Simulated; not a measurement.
## C$_{4}$H$_{4}$F$_{2}$: molecular dynamics (part 1 of 2)

C$_{4}$H$_{4}$F$_{2}$, computed with RKS r2SCAN/def2-SVP.

The geometry comes from this level: PBE0-D4/def2-TZVP.

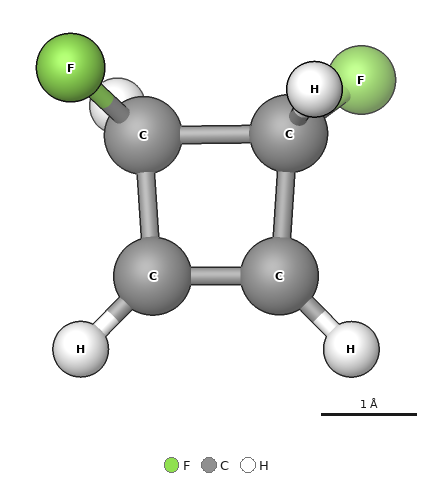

The input geometry (ball-and-stick view, seen on its broad side).

### Input
```yaml
crystal:
  periodic: [false, false, false]
  atoms:
    - {symbol: F, position_ang: [-0.887891, -0.219687, 1.893252]}
    - {symbol: C, position_ang: [-0.772902, -0.087098, 0.530035]}
    - {symbol: C, position_ang: [0.002364, -1.148117, -0.194609]}
    - {symbol: C, position_ang: [0.836172, -0.275583, -0.765188]}
    - {symbol: C, position_ang: [0.316358, 0.890543, 0.023388]}
    - {symbol: F, position_ang: [-0.124709, 1.979361, -0.690128]}
    - {symbol: H, position_ang: [-1.761800, 0.138297, 0.123003]}
    - {symbol: H, position_ang: [-0.106349, -2.224420, -0.229906]}
    - {symbol: H, position_ang: [1.615023, -0.351717, -1.512910]}
    - {symbol: H, position_ang: [0.966731, 1.247320, 0.825960]}
basis:
  gaussian: {orbitals: def2-SVP}
hamiltonian: {xc: {name: r2SCAN}}
md: {timestep: 1 fs, n_steps: 20, ensemble: nve, temperature: 300, initial_velocities: maxwell_boltzmann, seed: 173}
```

Machine: 4 threads of Arm Neoverse V2, 23 GiB of memory available, shared host.

Launch command:
```bash
dft run in.yaml --threads 4 --pin off --events-out ev --progress --plain --max-ram 10444MiB
```

### The program's output
```
Functional definition: r2SCAN
  name "r2SCAN"
  cite "Furness, Kaplan, Ning, Perdew & Sun, J. Phys. Chem. Lett. 11, 8208 (2020) doi:10.1021/acs.jpclett.0c02405"
  cite "Furness, Kaplan, Ning, Perdew & Sun, J. Phys. Chem. Lett. 11, 9248 (2020) doi:10.1021/acs.jpclett.0c03077"
  parent r2scan
  parameter k0 = 0.174
  parameter k1 = 0.065
  parameter a1 = 4.9479
  exchange = r2scan_x(k0 = k0, k1 = k1, a1 = a1)
  correlation = r2scan_c
1160 factors; their error is unknown
mean field evaluation 1: about -9628.1475 eV, gradient 4.4e1 eV
mean field evaluation 2: about -9627.0426 eV, gradient 4.9e1 eV
mean field evaluation 4: about -9632.8006 eV, gradient 3.1e0 eV
mean field evaluation 8: about -9632.8231 eV, gradient 2.9e-2 eV
mean field evaluation 16: about -9632.7313 eV, gradient 4.7e-5 eV
mean field -9632.73134946 eV, -353.9963477929 hartree, gradient 4.7e-5 eV, S^2 0.000000; 0 other end points of the search recorded, 0 dependent functions left out
the calculation of the forces begins
reference -9632.73135714 eV, -353.9963480750 hartree; 23, 23 occupied and 81, 81 virtual orbitals, 1160 factors
md step     0: t =     0.00 fs  T =   300.0 K  F+E_penalty+E_count = -9632.73134946 eV  E_kin = 0.310224 eV  conserved = -9632.42112546 eV  (27 SCF iters)
these checks for a lower state are left out or cut short: starts, cluster_reference, orbital_swaps, neighbouring_geometries, increment
1160 factors; their error is unknown
mean field -9632.69226256 eV, -353.9949113758 hartree, gradient 1.2e-5 eV, S^2 0.000000; 0 other end points of the search recorded, 0 dependent functions left out
[... from here on the field's lines of each further geometry are left out, up to the last ...]
md step     1: t =     1.00 fs  T =   264.6 K  F+E_penalty+E_count = -9632.69226256 eV  E_kin = 0.273652 eV  conserved = -9632.41861018 eV  (32 SCF iters)
md step     2: t =     2.00 fs  T =   210.4 K  F+E_penalty+E_count = -9632.63281955 eV  E_kin = 0.217598 eV  conserved = -9632.41522116 eV  (32 SCF iters)
md step     3: t =     3.00 fs  T =   179.5 K  F+E_penalty+E_count = -9632.60134143 eV  E_kin = 0.185597 eV  conserved = -9632.41574431 eV  (31 SCF iters)
md step     4: t =     4.00 fs  T =   169.0 K  F+E_penalty+E_count = -9632.59269754 eV  E_kin = 0.174731 eV  conserved = -9632.41796688 eV  (32 SCF iters)
md step     5: t =     5.00 fs  T =   150.8 K  F+E_penalty+E_count = -9632.57443268 eV  E_kin = 0.155983 eV  conserved = -9632.41844974 eV  (32 SCF iters)
md step     6: t =     6.00 fs  T =   115.9 K  F+E_penalty+E_count = -9632.53699634 eV  E_kin = 0.119837 eV  conserved = -9632.41715966 eV  (32 SCF iters)
md step     7: t =     7.00 fs  T =    81.7 K  F+E_penalty+E_count = -9632.49956093 eV  E_kin = 0.084463 eV  conserved = -9632.41509806 eV  (32 SCF iters)
md step     8: t =     8.00 fs  T =    76.9 K  F+E_penalty+E_count = -9632.49358912 eV  E_kin = 0.079488 eV  conserved = -9632.41410082 eV  (32 SCF iters)
md step     9: t =     9.00 fs  T =   112.8 K  F+E_penalty+E_count = -9632.53272327 eV  E_kin = 0.116600 eV  conserved = -9632.41612354 eV  (32 SCF iters)
md step    10: t =    10.00 fs  T =   161.5 K  F+E_penalty+E_count = -9632.58646862 eV  E_kin = 0.167015 eV  conserved = -9632.41945323 eV  (32 SCF iters)
md step    11: t =    11.00 fs  T =   181.3 K  F+E_penalty+E_count = -9632.60717319 eV  E_kin = 0.187454 eV  conserved = -9632.41971901 eV  (32 SCF iters)
md step    12: t =    12.00 fs  T =   169.5 K  F+E_penalty+E_count = -9632.59177173 eV  E_kin = 0.175317 eV  conserved = -9632.41645454 eV  (32 SCF iters)
md step    13: t =    13.00 fs  T =   165.8 K  F+E_penalty+E_count = -9632.58620263 eV  E_kin = 0.171399 eV  conserved = -9632.41480358 eV  (32 SCF iters)
md step    14: t =    14.00 fs  T =   190.5 K  F+E_penalty+E_count = -9632.61410148 eV  E_kin = 0.197011 eV  conserved = -9632.41709052 eV  (31 SCF iters)
md step    15: t =    15.00 fs  T =   216.9 K  F+E_penalty+E_count = -9632.64377082 eV  E_kin = 0.224275 eV  conserved = -9632.41949564 eV  (32 SCF iters)
md step    16: t =    16.00 fs  T =   212.0 K  F+E_penalty+E_count = -9632.63860449 eV  E_kin = 0.219177 eV  conserved = -9632.41942741 eV  (32 SCF iters)
md step    17: t =    17.00 fs  T =   174.9 K  F+E_penalty+E_count = -9632.59817802 eV  E_kin = 0.180866 eV  conserved = -9632.41731193 eV  (48 SCF iters)
md step    18: t =    18.00 fs  T =   135.1 K  F+E_penalty+E_count = -9632.55461977 eV  E_kin = 0.139724 eV  conserved = -9632.41489533 eV  (32 SCF iters)
md step    19: t =    19.00 fs  T =   124.6 K  F+E_penalty+E_count = -9632.54374285 eV  E_kin = 0.128889 eV  conserved = -9632.41485363 eV  (32 SCF iters)
the calculation of the forces begins
reference -9632.56541489 eV, -353.9902498097 hartree; 23, 23 occupied and 81, 81 virtual orbitals, 1160 factors
1160 factors; their error is unknown
mean field evaluation 192: about -9632.6329 eV, gradient 3.1e0 eV
mean field -9632.56540723 eV, -353.9902495284 hartree, gradient 1.6e-5 eV, S^2 0.000000; 1 other end points of the search recorded, 0 dependent functions left out
the calculation of the forces begins
reference -9632.56541489 eV, -353.9902498097 hartree; 23, 23 occupied and 81, 81 virtual orbitals, 1160 factors
md step    20: t =    20.00 fs  T =   142.8 K  F+E_penalty+E_count = -9632.56540723 eV  E_kin = 0.147696 eV  conserved = -9632.41771136 eV  (49 SCF iters)
```

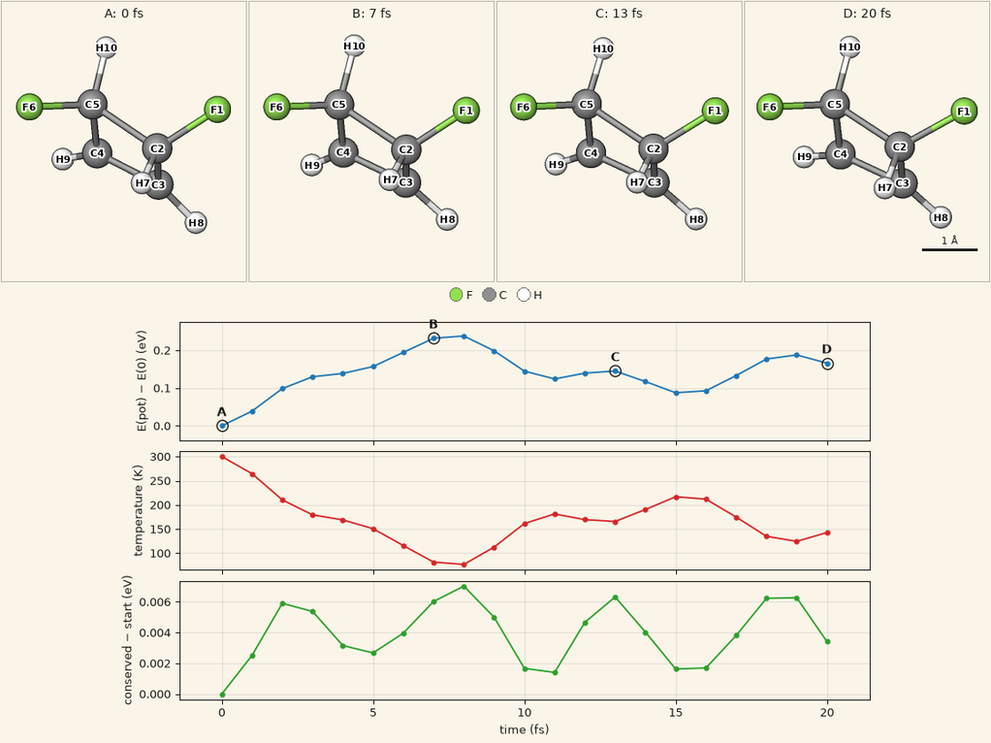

Frames of the molecular dynamics (ball-and-stick, seen at a tilt) above the curves, on which the letters mark them. The trajectory kept here has 21 frames over 20 fs. The temperature starts at 300 K, ranges from 77 to 300 K and averages 170 K over the second half. The potential energy ends 0.166 eV above its first value. The conserved quantity stays within 0.007 eV. After an unweighted best fit of the last frame on the first, the root-mean-square displacement is 0.06 Å.

```
Total energy: -9632.56541489 eV, -353.9902498097 hartree
Atom 0 at    -0.894450    -0.288865     1.917412 Å, force    -0.166726     0.794682    -0.636893 eV/Å
Atom 1 at    -0.785469    -0.041695     0.548671 Å, force    -0.550256    -1.864890    -0.221508 eV/Å
Atom 2 at     0.000222    -1.136320    -0.161828 Å, force    -0.017199     0.268123     0.148399 eV/Å
Atom 3 at     0.818237    -0.282265    -0.773540 Å, force    -0.114127     1.521795     0.512271 eV/Å
Atom 4 at     0.308321     0.912885     0.016042 Å, force     0.380172     0.054247    -0.308085 eV/Å
Atom 5 at    -0.097452     2.002045    -0.737811 Å, force     0.048756    -0.194013     0.465355 eV/Å
Atom 6 at    -1.795448     0.079932     0.055138 Å, force     0.596140     0.340650     0.747863 eV/Å
Atom 7 at    -0.007815    -2.212693    -0.157101 Å, force    -0.383828    -0.662456     0.111361 eV/Å
Atom 8 at     1.607093    -0.281419    -1.501131 Å, force     0.508917    -0.364600    -0.559712 eV/Å
Atom 9 at     1.004400     1.231799     0.826990 Å, force    -0.301850     0.106462    -0.259051 eV/Å
Dipole moment:     0.167943    -0.254074    -0.176807 e Å
```

### Trajectory as extended XYZ (Å, eV, eV/Å), 21 frames, from step=0 to step=20
```
10
Properties=species:S:1:pos:R:3:forces:R:3 step=0 time_fs=0.0 energy=-9632.73135 temperature=300.0
F    -0.8879   -0.2197    1.8933   -0.0026  -0.0282   0.1285
C    -0.7729   -0.0871    0.5300    0.1345  -0.0629   0.2981
C     0.0024   -1.1481   -0.1946   -0.3102  -0.2280   0.2491
C     0.8362   -0.2756   -0.7652    0.2316   0.3632  -0.1572
C     0.3164    0.8905    0.0234   -0.1742   0.1312  -0.2518
F    -0.1247    1.9794   -0.6901   -0.0365   0.0955  -0.0828
H    -1.7618    0.1383    0.1230   -0.3259   0.1157  -0.2087
H    -0.1063   -2.2244   -0.2299   -0.0369  -0.4208  -0.0114
H     1.6150   -0.3517   -1.5129    0.2999  -0.0316  -0.2960
H     0.9667    1.2473    0.8260    0.2202   0.0659   0.3321
10
Properties=species:S:1:pos:R:3:forces:R:3 step=1 time_fs=1.0 energy=-9632.69226 temperature=264.6
F    -0.8883   -0.2230    1.8929    0.0471  -0.0861   0.2537
C    -0.7786   -0.0927    0.5298    1.1099   0.1663   0.6418
C     0.0054   -1.1396   -0.1917   -0.7059  -0.9938   0.3540
C     0.8361   -0.2728   -0.7649    0.8238   0.2950  -0.7522
C     0.3178    0.8914    0.0204   -0.5001   0.0549  -0.3467
F    -0.1224    1.9785   -0.6911   -0.0972   0.1791  -0.1870
H    -1.7480    0.1519    0.1551   -1.1425   0.2236  -0.6771
H    -0.1249   -2.2249   -0.2088    0.1069  -0.0556  -0.0769
H     1.6164   -0.3716   -1.5347   -0.1251   0.0957   0.1851
H     0.9502    1.2552    0.8202    0.4831   0.1210   0.6054
10
Properties=species:S:1:pos:R:3:forces:R:3 step=2 time_fs=2.0 energy=-9632.63282 temperature=210.4
F    -0.8888   -0.2264    1.8928    0.0962  -0.1404   0.3647
C    -0.7834   -0.0981    0.5300    1.6147   0.4542   0.7976
C     0.0078   -1.1319   -0.1886   -1.0271  -1.6655   0.4169
C     0.8366   -0.2697   -0.7652    1.2357   0.1670  -1.2019
C     0.3189    0.8924    0.0172   -0.6373   0.0712  -0.2533
F    -0.1201    1.9777   -0.6922   -0.1535   0.2569  -0.2815
H    -1.7452    0.1676    0.1808   -1.5171   0.2521  -0.9405
H    -0.1424   -2.2259   -0.1885    0.2534   0.2849  -0.1461
H     1.6165   -0.3907   -1.5547   -0.4418   0.2260   0.5722
H     0.9383    1.2642    0.8202    0.5767   0.0935   0.6718
10
Properties=species:S:1:pos:R:3:forces:R:3 step=3 time_fs=3.0 energy=-9632.60134 temperature=179.5
F    -0.8891   -0.2298    1.8928    0.1376  -0.1852   0.4500
C    -0.7870   -0.1032    0.5309    1.3904   0.8880   0.6969
C     0.0094   -1.1256   -0.1851   -1.2034  -2.0775   0.4094
C     0.8382   -0.2665   -0.7665    1.3439  -0.0190  -1.3793
C     0.3195    0.8933    0.0138   -0.5661   0.1858   0.0538
F    -0.1179    1.9770   -0.6934   -0.2021   0.3270  -0.3596
H    -1.7569    0.1858    0.1974   -1.1926   0.1024  -0.9222
H    -0.1575   -2.2242   -0.1696    0.3753   0.4761  -0.2116
H     1.6124   -0.4075   -1.5693   -0.5657   0.3336   0.7674
H     0.9320    1.2741    0.8267    0.4827  -0.0311   0.4952
10
Properties=species:S:1:pos:R:3:forces:R:3 step=4 time_fs=4.0 energy=-9632.59270 temperature=169.0
F    -0.8894   -0.2334    1.8930    0.1630  -0.2148   0.5015
C    -0.7894   -0.1076    0.5323    0.6730   1.4197   0.4362
C     0.0101   -1.1209   -0.1813   -1.2014  -2.1491   0.3169
C     0.8408   -0.2634   -0.7690    1.1117  -0.2451  -1.2339
C     0.3196    0.8945    0.0104   -0.3629   0.3430   0.4809
F    -0.1157    1.9765   -0.6949   -0.2407   0.3895  -0.4169
H    -1.7800    0.2049    0.2052   -0.3896  -0.1910  -0.7159
H    -0.1690   -2.2180   -0.1526    0.4516   0.4609  -0.2638
H     1.6029   -0.4212   -1.5765   -0.4764   0.3983   0.7352
H     0.9302    1.2838    0.8379    0.2717  -0.2113   0.1597
10
Properties=species:S:1:pos:R:3:forces:R:3 step=5 time_fs=5.0 energy=-9632.57443 temperature=150.8
F    -0.8897   -0.2370    1.8935    0.1678  -0.2250   0.5202
C    -0.7912   -0.1108    0.5341   -0.0815   1.9036   0.1552
C     0.0097   -1.1180   -0.1772   -1.0328  -1.8792   0.1456
C     0.8443   -0.2604   -0.7724    0.5658  -0.4758  -0.7728
C     0.3194    0.8959    0.0074   -0.1352   0.4644   0.8851
F    -0.1137    1.9762   -0.6965   -0.2684   0.4460  -0.4521
H    -1.8069    0.2222    0.2061    0.4547  -0.4991  -0.4675
H    -0.1762   -2.2073   -0.1383    0.4724   0.2387  -0.2948
H     1.5888   -0.4310   -1.5767   -0.1884   0.4069   0.4786
H     0.9311    1.2914    0.8506    0.0456  -0.3804  -0.1976
```
